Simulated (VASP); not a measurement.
# GaSb: crystal structure

GaSb (space group F4̄3m, No. 216), with a = 6.215 Å. The picture shows the structure after relaxing cell and atoms with PBE in VASP.

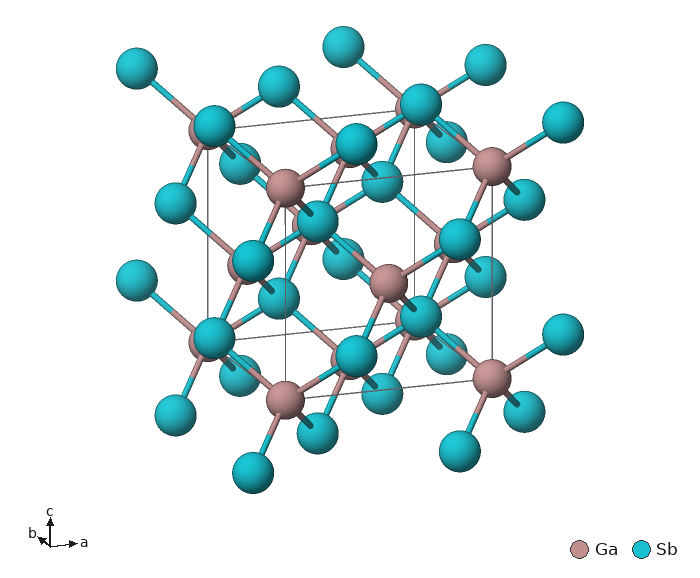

Thin lines mark the conventional cell. Atoms beyond the cell are drawn where they complete the neighbours of those inside.

Each Ga has four Sb neighbours, 2.69 Å away, at the corners of a regular tetrahedron. The GaSb₄ tetrahedra share corners with one another. Each Sb is bound to four Ga. Taken together, the bonds run through the whole crystal in three dimensions.

The conventional cell holds 4 formula units in 240.1 Å³, which makes a density of 5.30 g/cm³.

Run time: 7.6 s on 4 MPI ranks of AMD EPYC 9R45 (Zen 5), shared host (VASP, cell relaxation, PBE, GaSb, 2 atoms, k-mesh 10×10×10, cutoff 450 eV).
